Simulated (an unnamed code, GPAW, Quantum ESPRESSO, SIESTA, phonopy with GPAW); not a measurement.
# H (Fm-3m): bases and programs for finite displacements

How far do programs and bases agree on the phonons of H (Fm-3m)?

Method: DFT LDA, scalar-relativistic, plane waves, PAW (first level), in the unnamed code.

### 1. The starting structure

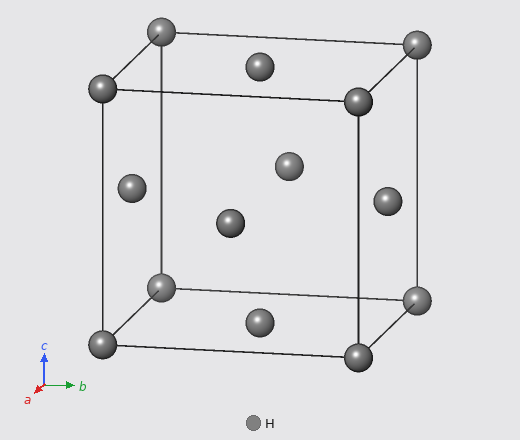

The cell as given, slightly off an axis (hydrogen grey). This picture shows the conventional cell, with its axes. Some periodic images of atoms are drawn too.

### 2. A probe with smearing

A cheap run with smearing and empty bands tells whether the crystal has a gap and keeps its moments, which sets the smearing width and the k meshes later on.

input.yaml

```yaml
crystal:
  lattice:
    - [-2.714276, 0.0, 2.714276]
    - [0.0, 2.714276, 2.714276]
    - [-2.714276, 2.714276, 0.0]
  atoms:
    - { symbol: H, position: [0.0, 0.0, 0.0], spin: 1.0 }
kpoints:
  mp_grid: { grid: [6, 6, 6] }
hamiltonian:
  xc: lda
scf:
  occupations: { method: gaussian, width: 0.1 }
  lower_state_search: "off"
output:
  forces: true
  stress: true
  eigenvalues: true
  populations: true
magnetization:
  spin_polarized: true
```

The run is started by

```console
$ dft run input.yaml --threads 4 --pin off --max-ram 9216MiB --backend cpu --events-out ev --progress --plain --runs-dir out
```

Numbers of over 12 decimals in the logs are rounded to 6 here.

What it wrote:

```text
Engine: dft, x86_64-unknown-linux-gnu
Pseudopotentials: kind: paw
Pseudopotential: H, paw, valence charge 1, recommended cutoff 420 eV (normal), H.paw
Functional definition: SPW92
  exchange = slater_x
  correlation = pw_c
Crystal: 1 atoms, lattice volume = 39.994 Å³
Basis set: ecut = 420 eV, 749 PW (Γ)
Bands: 5, of which v1, the nominal top of the filled ones, is band 1 counted from 1 (0 counted from 0)
Symmetry: 48 space group operations
Space group: Fm-3m (ITA 225), of the structure as read, at distance tolerance 3.4e-5 Å
Magnetic group: BNS 225.116 (UNI 1618), of the structure as read, at distance tolerance 3.4e-5 Å
k-points: 16 of 216
Non-local potential: H, projectors of the file, l = 0: 2, l = 1: 1
PAW form: soft (Blöchl's): semilocal exchange-correlation on the pseudo side does not see the compensation charge
PAW one-centre angular grid: H, 110 points (default); XC on 64 Gauss nodes
[...]
E_ewald      = -6.080847
  E_smearing   = -0.000000  (= −TS)
  E_closure    = -0.000000  (closes the sum)
  Σ components = -13.049494   (vs F -13.049494, Δ=0.00e0)
--- Forces (eV/Å), atoms counted from 1 ---
  atom   1  H      0.00000000     0.00000000     0.00000000
  max |Σ_I F_I| component: 1.24e-34 eV/Å
--- Stress (GPa, compression-positive) ---
       -0.147672       0.000000       0.000000
       -0.000000      -0.147672      -0.000000
       -0.000000      -0.000000      -0.147672
  P = ⅓ Tr σ = -0.1477 GPa (-1.477 kbar)
--- Band table (eV; the first three rows and the last of 32) ---
  k-point 0 ↑: bands = ["-7.6803", "2.5136", "9.7730", "9.7730", "9.7730"]
  k-point 1 ↑: bands = ["-7.4598", "2.0502", "7.6622", "9.1913", "9.1913"]
  k-point 2 ↑: bands = ["-6.9439", "0.9899", "5.7712", "8.6972", "8.6972"]
  k-point 15 ↓: bands = ["-0.9172", "3.4487", "4.7462", "5.1398", "10.4645"]
--- Löwdin populations: 1 site ---
  site symbol       q [e]    m [muB]
     0      H      0.9997     0.9997
  spilling = 0.000308 (of n_electrons = 1.000000)
[key lines of the parts left out:]
SCF converged after 16 iterations
Magnetization: 1.0000 μB (1.0000 up, 0.0000 down)
Free energy (F): -13.049494 eV
Fermi energy:    -5.075865 eV
```

The job ended after 0.62 s (4 threads of Intel Xeon Platinum 8259CL at 2.50GHz (Skylake/Cascade Lake), shared host; peak memory 0.29 GiB; 1.5 s of CPU time).

Numbers from this step:

```yaml
site_moments: 0.9470 μB
pressure: -0.1477 GPa
gap_on_the_k_mesh: 2.459 eV
volume_per_atom: 39.99 Å³
```

A gap of 2.5 eV opens on this mesh, so the crystal is taken as an insulator; the start stands at -0.15 GPa.

### 3. Relaxing the cell and atoms

Harmonic phonons need atoms free of forces, and the cell at zero pressure is wanted, so the reference level first brings cell and atoms to rest.

input.yaml, the sections that differ from step 2:

```yaml
crystal:
  lattice:
    - [-2.714276, 0.0, 2.714276]
    - [0.0, 2.714276, 2.714276]
    - [-2.714276, 2.714276, 0.0]
  atoms:
    - { symbol: H, position: [0.0, 0.0, 0.0], spin: 1.04 }
kpoints:
  mp_grid: { grid: [8, 8, 8] }
scf:
  occupations: { method: gaussian, width: 0.02 }
relax:
  adjacent_minimum: "off"
  f_tol: 0.005
  max_steps: 80
  cell: { stress_tol: 0.05 }
# hamiltonian, output, magnetization: as in step 2
```

What it wrote:

```text
[...]
Crystal: 1 atoms, lattice volume = 39.994 Å³
Basis set: ecut = 420 eV, 749 PW (Γ)
Bands: 6, of which v1, the nominal top of the filled ones, is band 1 counted from 1 (0 counted from 0)
Symmetry: 48 space group operations
[...]
k-points: 29 of 512
[...]
Starting moments: Σ|m| = 1.04 μB on 1 of 1 site
[...]
SCF iter  16: F=-13.049492 eV  HF=-13.049492 eV  |F-HF|=1.07e-14  |Δ(HF+E_count)|=  3.55e-15  Δρ=7.79e-15 (↑7.79e-15 ↓4.50e-18)  dr2=2.60e-26  dr2_m=5.56e-27  M=1.000 μB ∫|m|=1.000 μB  ethr=1.00e-12  ⟨swp⟩=1.0  Hψ=816  notcnv=0
SCF 1 converged in 16 iterations: F = -13.049492 eV  dr2 = 2.60e-26
[...]
relax step   1: F+E_penalty+E_count = -13.04949191 eV  Δ(F+E_penalty+E_count) = +0.000e0 eV  max|allowed force component| = 0.000e0 eV/Å  Δτ_max = 0.0000 Å  P = -0.148 GPa  Ω = 39.994 Å³  (16 SCF iters, accepted)
[...]
relax step   2: F+E_penalty+E_count = -13.04978333 eV  Δ(F+E_penalty+E_count) = -2.914e-4 eV  max|allowed force component| = 0.000e0 eV/Å  Δτ_max = 0.0000 Å  P = -0.147 GPa  Ω = 39.746 Å³  energy of the carried Pulay correction = +6.338e-5 eV  (5 SCF iters, dr2 threshold 5.46e-8 eV, accepted)
[...]
relax step   4: F+E_penalty+E_count = -13.06114224 eV  Δ(F+E_penalty+E_count) = -4.963e-3 eV  max|allowed force component| = 0.000e0 eV/Å  Δτ_max = 0.0000 Å  P = -0.075 GPa  Ω = 29.197 Å³  energy of the carried Pulay correction = +3.186e-3 eV  (5 SCF iters, dr2 threshold 4.24e-8 eV, accepted)
[...]
relax step   6: F+E_penalty+E_count = -13.06267776 eV  Δ(F+E_penalty+E_count) = +4.198e-4 eV  max|allowed force component| = 0.000e0 eV/Å  Δτ_max = 0.0000 Å  P = -0.013 GPa  Ω = 26.821 Å³  energy of the carried Pulay correction = +4.026e-3 eV  (6 SCF iters, accepted)
[...]
relax step   8: F+E_penalty+E_count = -13.06122250 eV  Δ(F+E_penalty+E_count) = +1.594e-3 eV  max|allowed force component| = 0.000e0 eV/Å  Δτ_max = 0.0000 Å  P = -0.057 GPa  Ω = 26.489 Å³  stress off target by 5.71e-2 GPa  SCF on the basis re-selected at this cell (its energy is not comparable with the rows above)  (5 SCF iters)
[...]
relax step  10: F+E_penalty+E_count = -13.06191081 eV  Δ(F+E_penalty+E_count) = +1.231e-4 eV  max|allowed force component| = 0.000e0 eV/Å  Δτ_max = 0.0000 Å  P = -0.001 GPa  Ω = 25.292 Å³  energy of the carried Pulay correction = +4.612e-4 eV  (7 SCF iters, accepted)
[...]
relax step  11: F+E_penalty+E_count = -13.06148538 eV  Δ(F+E_penalty+E_count) = +4.254e-4 eV  max|allowed force component| = 0.000e0 eV/Å  Δτ_max = 0.0000 Å  P = -0.011 GPa  Ω = 25.292 Å³  stress off target by 1.07e-2 GPa  SCF on the basis re-selected at this cell (its energy is not comparable with the rows above)  (4 SCF iters)
[...]
SCF converged after 4 iterations
Magnetization: 1.0000 μB (1.0000 up, 0.0000 down)
Absolute magnetization: 1.0000 μB (∫|ρ↑−ρ↓|)
[...]
Per-site moments (μB) at R_I (Å): [(0.911250, 1.359117)]
Free energy (F): -13.061485 eV
[...]
Internal energy: -13.061485 eV  (E = F + TS)
E sigma→0 (E₀):  -13.061485 eV
Fermi energy:    -4.900644 eV
[...]
--- Stress (GPa, compression-positive) ---
       -0.010660      -0.000000      -0.000000
       -0.000000      -0.010660       0.000000
       -0.000000       0.000000      -0.010660
  P = ⅓ Tr σ = -0.0107 GPa (-0.107 kbar)
--- Band table (eV; the first three rows and the last of 58) ---
[...]
--- Relaxed structure (9 steps of the walk, 9 accepted, 2 SCFs on fresh bases) ---
  F+E_penalty+E_count = -13.06148538 eV   max|allowed force component| = 0.000e0 eV/Å   (the final SCF, on the basis selected at the relaxed cell)
  cell:  # Å, volume = 25.2920 Å³
    - [-2.329796, 0, 2.329796]
    - [0, 2.329796, 2.329796]
    - [-2.329796, 2.329796, 0]
  atoms:
    - { symbol: H, position: [0.0, 0.0, 0.0] }
--- Löwdin populations: 1 site ---
  site symbol       q [e]    m [muB]
     0      H      0.9991     0.9991
  spilling = 0.000926 (of n_electrons = 1.000000)
```

Wall time 4.6 s (4 threads); peak memory 0.33 GiB.

The steps of the relaxation:

```csv
step,energy less that of the first step (eV),largest force component (eV/Å),pressure (GPa),volume (Å³)
1,0.0000,0.0000,-0.15,39.99
2,-0.0003,0.0000,-0.15,39.75
3,-0.0067,0.0000,-0.13,34.20
4,-0.0116,0.0000,-0.07,29.20
5,-0.0136,0.0000,0.08,24.71
6,-0.0132,0.0000,-0.01,26.82
7,-0.0133,0.0000,0.00,26.49
8*,-0.0117,0.0000,-0.06,26.49
9,-0.0125,0.0000,0.02,24.91
10,-0.0124,0.0000,0.00,25.29
11*,-0.0120,0.0000,-0.01,25.29
```

Relaxation steps marked * repeat the geometry before them on a plane-wave basis chosen anew for their cell, so energy and pressure can jump there.

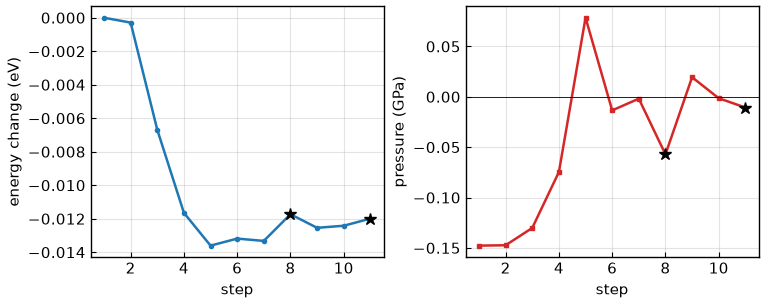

Energy and pressure along the relaxation. Stars mark steps on a basis chosen anew.

```csv
cell as run,before,after,change
a (Å),3.839,3.295,-14.2 %
b (Å),3.839,3.295,-14.2 %
c (Å),3.839,3.295,-14.2 %
volume (Å³/atom),39.99,25.29,-36.8 %
```

Final coordinates:

```xyz
1
Lattice="-2.3298 0.0000 2.3298 0.0000 2.3298 2.3298 -2.3298 2.3298 0.0000" Properties=species:S:1:pos:R:3 pbc="T T T"
H     0.0000    0.0000    0.0000
```

Worked out from the results:

```yaml
site_moments: 0.9113 μB
pressure: -0.01066 GPa
gap_on_the_k_mesh: 1.159 eV
volume_per_atom: 25.29 Å³
```

### 4. Relaxation

The search is taken up again from its last cell.

input.yaml, the sections that differ from step 3:

```yaml
crystal:
  lattice:
    - [-2.3297961901, 0.0, 2.3297961901]
    - [0.0, 2.3297961901, 2.3297961901]
    - [-2.3297961901, 2.3297961901, 0.0]
  atoms:
    - { symbol: H, position: [0.0, 0.0, 0.0], spin: 1.0 }
output:
  forces: true
  stress: true
  eigenvalues: true
  populations: true
  write_density: true
  write_potential: true
  elf: true
  volumetric_format: npy
# kpoints, hamiltonian, scf, magnetization, relax: as in step 3
```

What it wrote:

```text
[...]
Crystal: 1 atoms, lattice volume = 25.292 Å³
Basis set: ecut = 420 eV, 531 PW (Γ)
Bands: 5, of which v1, the nominal top of the filled ones, is band 1 counted from 1 (0 counted from 0)
Symmetry: 48 space group operations
[...]
k-points: 29 of 512
[...]
Starting moments: Σ|m| = 1 μB on 1 of 1 site
[...]
SCF iter  16: F=-13.061485 eV  HF=-13.061485 eV  |F-HF|=1.24e-14  |Δ(HF+E_count)|=  1.24e-14  Δρ=6.23e-15 (↑6.23e-15 ↓4.47e-18)  dr2=4.49e-27  dr2_m=2.25e-27  M=1.000 μB ∫|m|=1.000 μB  ethr=1.00e-12  ⟨swp⟩=1.0  Hψ=696  notcnv=0
SCF 1 converged in 16 iterations: F = -13.061485 eV  dr2 = 4.49e-27
[...]
relax step   1: F+E_penalty+E_count = -13.06148538 eV  Δ(F+E_penalty+E_count) = +0.000e0 eV  max|allowed force component| = 0.000e0 eV/Å  Δτ_max = 0.0000 Å  P = -0.011 GPa  Ω = 25.292 Å³  (16 SCF iters, accepted)
[...]
eigensolver tolerance schedule: the retry pair's looser diagonalisation over-reported the residual by 1656426.73 of it (diagonalisation noise at an unbounded share of the residual, at the tolerance the schedule requests for it); recorded, not acted on — ethr = c·dr2/N_el stays at c = 1.0e-1
[...]
SCF 2 converged in 2 iterations: F = -13.061485 eV  dr2 = 9.77e-15
relax step   2: F+E_penalty+E_count = -13.06148538 eV  Δ(F+E_penalty+E_count) = +3.553e-15 eV  max|allowed force component| = 0.000e0 eV/Å  Δτ_max = 0.0000 Å  P = -0.011 GPa  Ω = 25.292 Å³  stress off target by 1.07e-2 GPa  SCF on the basis re-selected at this cell (its energy is not comparable with the rows above)  (2 SCF iters)
[...]
SCF converged after 2 iterations
Magnetization: 1.0000 μB (1.0000 up, 0.0000 down)
Absolute magnetization: 1.0000 μB (∫|ρ↑−ρ↓|, with the PAW one-centre terms)
[...]
Per-site moments (μB) at R_I (Å): [(0.911250, 1.359117)]
Free energy (F): -13.061485 eV
[...]
Internal energy: -13.061485 eV  (E = F + TS)
E sigma→0 (E₀):  -13.061485 eV
Fermi energy:    -4.900644 eV
[...]
--- Stress (GPa, compression-positive) ---
       -0.010660      -0.000000      -0.000000
        0.000000      -0.010660      -0.000000
        0.000000      -0.000000      -0.010660
  P = ⅓ Tr σ = -0.0107 GPa (-0.107 kbar)
--- Band table (eV; the first three rows and the last of 58) ---
[...]
--- Relaxed structure (1 steps of the walk, 1 accepted, 1 SCFs on fresh bases) ---
[...]
cell:  # Å, volume = 25.2920 Å³
    - [-2.3297961901, 0.0, 2.3297961901]
    - [0.0, 2.3297961901, 2.3297961901]
    - [-2.3297961901, 2.3297961901, 0.0]
  atoms:
    - { symbol: H, position: [0.0, 0.0, 0.0] }
--- Löwdin populations: 1 site ---
  site symbol       q [e]    m [muB]
     0      H      0.9991     0.9991
  spilling = 0.000926 (of n_electrons = 1.000000)
```

It took 0.91 s on 4 threads; peak memory 0.31 GiB.

Little changed from the start: no atom moved by 0.005 Å and no cell edge by 0.1 %.

### 5. Tight relaxation

Linear response wants forces and stress near zero, so the relaxation is tightened.

input.yaml, as its differences from that of step 4:

```diff
@@ -26,4 +26,4 @@
   adjacent_minimum: "off"
-  f_tol: 0.005
-  max_steps: 80
-  cell: { stress_tol: 0.05 }
+  f_tol: 0.001
+  max_steps: 60
+  cell: { stress_tol: 0.01 }
```

What it wrote:

```text
[...]
Crystal: 1 atoms, lattice volume = 25.292 Å³
Basis set: ecut = 420 eV, 531 PW (Γ)
Bands: 5, of which v1, the nominal top of the filled ones, is band 1 counted from 1 (0 counted from 0)
Symmetry: 48 space group operations
[...]
k-points: 29 of 512
[...]
Starting moments: Σ|m| = 1 μB on 1 of 1 site
[...]
SCF iter  16: F=-13.061485 eV  HF=-13.061485 eV  |F-HF|=1.24e-14  |Δ(HF+E_count)|=  1.24e-14  Δρ=6.23e-15 (↑6.23e-15 ↓4.47e-18)  dr2=4.49e-27  dr2_m=2.25e-27  M=1.000 μB ∫|m|=1.000 μB  ethr=1.00e-12  ⟨swp⟩=1.0  Hψ=696  notcnv=0
SCF 1 converged in 16 iterations: F = -13.061485 eV  dr2 = 4.49e-27
[...]
relax step   1: F+E_penalty+E_count = -13.06148538 eV  Δ(F+E_penalty+E_count) = +0.000e0 eV  max|allowed force component| = 0.000e0 eV/Å  Δτ_max = 0.0000 Å  P = -0.011 GPa  Ω = 25.292 Å³  (16 SCF iters, accepted)
[...]
relax step   2: F+E_penalty+E_count = -13.06148997 eV  Δ(F+E_penalty+E_count) = -4.588e-6 eV  max|allowed force component| = 0.000e0 eV/Å  Δτ_max = 0.0000 Å  P = -0.010 GPa  Ω = 25.282 Å³  energy of the carried Pulay correction = +3.959e-6 eV  (4 SCF iters, accepted)
[...]
relax step   4: F+E_penalty+E_count = -13.06149638 eV  Δ(F+E_penalty+E_count) = +6.934e-5 eV  max|allowed force component| = 0.000e0 eV/Å  Δτ_max = 0.0000 Å  P = -0.002 GPa  Ω = 25.110 Å³  stress off target by 2.41e-3 GPa  SCF on the basis re-selected at this cell (its energy is not comparable with the rows above)  (5 SCF iters)
[...]
SCF converged after 5 iterations
an eigenvalue changed by more than its tolerance at an iteration that met the thresholds in force, so the SCF went on 1 time: the last check found none over its tolerance
Magnetization: 1.0000 μB (1.0000 up, 0.0000 down)
Absolute magnetization: 1.0000 μB (∫|ρ↑−ρ↓|, with the PAW one-centre terms)
[...]
Per-site moments (μB) at R_I (Å): [(0.910627, 1.355853)]
Free energy (F): -13.061496 eV
[...]
Internal energy: -13.061496 eV  (E = F + TS)
E sigma→0 (E₀):  -13.061496 eV
Fermi energy:    -4.895913 eV
[...]
--- Stress (GPa, compression-positive) ---
       -0.002411      -0.000000      -0.000000
       -0.000000      -0.002411       0.000000
       -0.000000       0.000000      -0.002411
  P = ⅓ Tr σ = -0.0024 GPa (-0.024 kbar)
--- Band table (eV; the first three rows and the last of 58) ---
[...]
--- Relaxed structure (3 steps of the walk, 3 accepted, 1 SCFs on fresh bases) ---
[...]
cell:  # Å, volume = 25.1103 Å³
    - [-2.324201, 0, 2.324201]
    - [0, 2.324201, 2.324201]
    - [-2.324201, 2.324201, 0]
  atoms:
    - { symbol: H, position: [0.0, 0.0, 0.0] }
--- Löwdin populations: 1 site ---
  site symbol       q [e]    m [muB]
     0      H      0.9991     0.9991
  spilling = 0.000946 (of n_electrons = 1.000000)
```

Wall time 1.6 s (4 threads); peak memory 0.31 GiB.

Relaxation path:

```csv
step,energy less that of the first step (eV),largest force component (eV/Å),pressure (GPa),volume (Å³)
1,0.0000,0.0000,-0.01,25.29
2,0.0000,0.0000,-0.01,25.28
3,-0.0001,0.0000,0.00,25.11
4*,0.0000,0.0000,0.00,25.11
```

Relaxation steps marked * repeat the geometry before them on a plane-wave basis chosen anew for their cell, so energy and pressure can jump there.

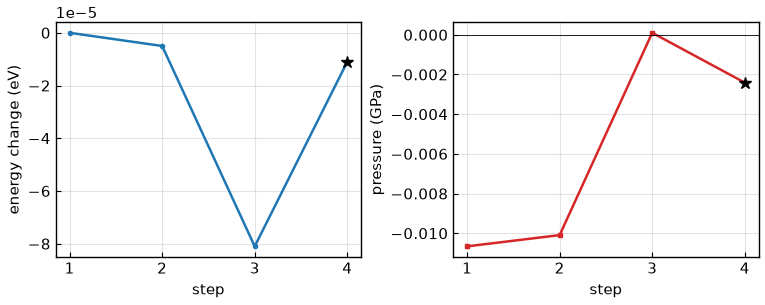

Energy and pressure along the relaxation. Stars mark steps on a basis chosen anew.

```csv
"conventional cell, symmetrised",before,after,change
a (Å),4.660,4.648,-0.2 %
b (Å),4.660,4.648,-0.2 %
c (Å),4.660,4.648,-0.2 %
volume (Å³/atom),25.29,25.11,-0.7 %
```

The relaxed structure:

```cif
data_structure
_symmetry_space_group_name_H-M 'P 1'
_symmetry_Int_Tables_number 1
_cell_length_a 3.2869
_cell_length_b 3.2869
_cell_length_c 3.2869
_cell_angle_alpha 60.000
_cell_angle_beta 60.000
_cell_angle_gamma 60.000
_cell_volume 25.11
loop_
_atom_site_label
_atom_site_type_symbol
_atom_site_fract_x
_atom_site_fract_y
_atom_site_fract_z
_atom_site_occupancy
H1 H 0.00000 0.00000 0.00000 1
```

Numbers from this step:

```yaml
site_moments: 0.9106 μB
pressure: -0.002411 GPa
gap_on_the_k_mesh: 1.134 eV
volume_per_atom: 25.11 Å³
```

The pressure is down to 0.002 GPa, small enough for phonons.

(Part 1 of 3 ends here.)

[Host names and launcher messages were left out of these logs when they were recorded.]

[Logs are printed without paths, hosts, clocks, repeated set-up lines and the standing remarks that a program may print on its own settings, such as how far it seeks lower states.]

[Hosts, paths, dates, database ids (printed as entryN), source tags and the programs' standing remarks are cut or masked in the printed files.]

[This study's Quantum ESPRESSO runs used version 7.5.]
